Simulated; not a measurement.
# BH4 (doublet): inputs that go wrong at distance B1–H5 = 0.997 Å

2 inputs are run for BH4 (doublet) as typed; the log has to tell whether the result can be used and what must change.

Computed with an electronic-structure code, Gaussian basis. Level: the settings change from run to run.

## Step 1: What is computed

The geometry derives from a PBE0/def2-TZVP stationary point (not a proven minimum). One bond is set to the value named and the two fragments are kept rigid.

5 atoms, charge 0, spin multiplicity 2.

Atoms are counted from 1 here; the program's logs count them from 0.

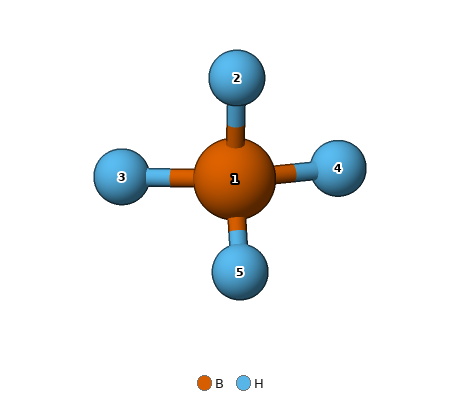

The structure; boron orange, hydrogen blue; atoms are numbered from 1 in the order of the file.

Geometry (Å):

| atom | x (Å) | y (Å) | z (Å) |
| --- | --- | --- | --- |
| B1 | 0.00525 | -0.01011 | -0.01001 |
| H2 | 0.41994 | 0.80239 | 0.80064 |
| H3 | -0.41908 | -0.81780 | 0.80045 |
| H4 | -0.40756 | 0.79854 | -0.82546 |
| H5 | 0.35039 | -0.67468 | -0.66823 |

## Step 2: Try 1

in.yaml

```yaml
crystal:
  periodic: [false, false, false]
  atoms:
    - {symbol: B, position_ang: [0.005251, -0.010110, -0.010014]}
    - {symbol: H, position_ang: [0.419936, 0.802385, 0.800639]}
    - {symbol: H, position_ang: [-0.419076, -0.817804, 0.800447]}
    - {symbol: H, position_ang: [-0.407561, 0.798536, -0.825457]}
    - {symbol: H, position_ang: [0.350385, -0.674676, -0.668226]}
basis:
  gaussian: {orbitals: "6-31G*", point_charges: [{charge: 0.50, position_ang: [4.155, -0.880, 0.963]}]}
magnetization: {spin_polarized: false, initial_magnetization: 1}
correlation: {active_space: {window: {electrons: 3, orbitals: 3}, places: [1, 2]}}
```

Command:

```console
dft run in.yaml --threads 1 --pin off --events-out ev --progress --plain --max-ram 2393MiB
```

Standard output:

```text
Error: invalid value for `correlation.active_space`: name one of window, places and ras
```

Run time: 0.03 s. Hardware: 1 thread of Arm Neoverse V2, shared host.

Diagnosis: The run was refused. The active space is defined twice. Cure: keep one definition.

## Step 3: Try 2

in.yaml

```yaml
crystal:
  periodic: [false, false, false]
  atoms:
    - {symbol: B, position_ang: [0.005251, -0.010110, -0.010014]}
    - {symbol: H, position_ang: [0.419936, 0.802385, 0.800639]}
    - {symbol: H, position_ang: [-0.419076, -0.817804, 0.800447]}
    - {symbol: H, position_ang: [-0.407561, 0.798536, -0.825457]}
    - {symbol: H, position_ang: [0.350385, -0.674676, -0.668226]}
basis:
  gaussian: {orbitals: def2-SVP}
magnetization: {spin_polarized: false, initial_magnetization: 1}
correlation: {active_space: {window: {electrons: 15, orbitals: 14}}}
```

The command is unchanged.

Standard output:

```text
Functional definition: HF
  name "HF"
  cite "Fock, Z. Phys. 61, 126 (1930) doi:10.1007/BF01340294"
  parent pbe
  exchange = exact_x
  correlation = 0
348 factors; integrals over basis functions are off by at most 1.2e-3 eV
mean field evaluation 1: about -729.2280 eV, gradient 1.1e1 eV
mean field evaluation 2: about -729.2286 eV, gradient 1.1e1 eV
mean field evaluation 4: about -729.6609 eV, gradient 4.6e-1 eV
mean field evaluation 8: about -729.6623 eV, gradient 6.2e-7 eV
mean field -729.66231003 eV, -26.8145953105 hartree, gradient 1.0e-6 eV, S^2 0.750000; 0 other end points of the search recorded, 0 dependent functions left out
reference -729.66231003 eV, -26.8145953105 hartree; 5, 4 occupied and 29, 30 virtual orbitals, 348 factors
Error: 15 electrons in 14 orbitals form no window around the highest filled level of the reference
```

Run time: 0.09 s. Hardware: 1 thread of Arm Neoverse V2, shared host.

What is wrong: The run stopped with an error. The active window can't be built from these electrons and orbitals. To mend it, choose counts that fit the spin, the electrons and the basis.

## Step 4: Summary

| try | level | ended | cause | time |
| --- | --- | --- | --- | --- |
| 1 | CASSCF(3,3)/6-31G* | refused | the active space is defined twice | 0.03 s |
| 2 | CASSCF(15,14)/def2-SVP | stopped by an error | the active window can't be built from these electrons and orbitals | 0.09 s |

1 refused, 1 stopped by an error.
